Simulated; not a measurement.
# Photoemission and inverse photoemission of K₂NaScF₆

K₂NaScF₆ (space group Fm3̄m, No. 225), a = 8.472 Å. Computed with r²SCAN (a plane-wave cutoff of 500 eV and 6 × 6 × 6 k-points); the density of states was taken on 8 × 8 × 8 k-points. Each shell's density of states is weighted with its atomic cross section and its angular factor (linearly polarised light, analyser at 10°) and broadened (Gaussian of 0.2 eV, Lorentzian of 0.2 eV). The inverse spectrum is the broadened density of empty states without matrix elements.

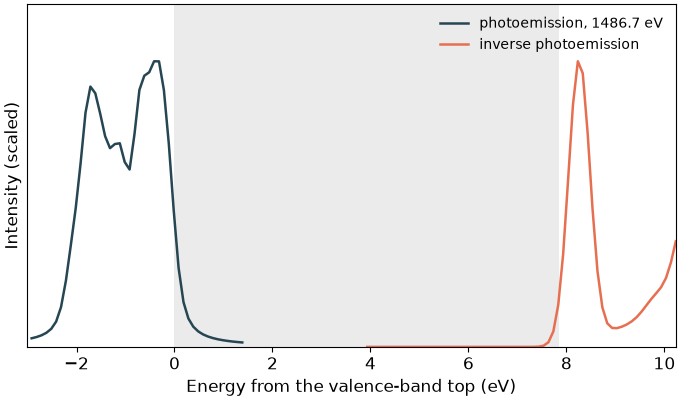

The levels leave a gap of 7.8 eV (shaded). Read at a tenth of each curve's maximum in the plot, the two spectra stand 7.5 eV apart: broadening carries the photoemission edge 0.3 eV into the gap. By the density of states the highest filled states are almost purely F 2p (98 %); the lowest empty ones are mostly Sc 3d (78 %).

r²SCAN as a rule gives too small a gap.

The run (SCF, states at listed k-points, bands and DOS, r2SCAN, K2NaScF6, 10 atoms, k-mesh 6×6×6, cutoff 500 eV, dense mesh 8×8×8) took 13 s on 4 threads of Intel Xeon Platinum 8488C (Sapphire Rapids), shared host.
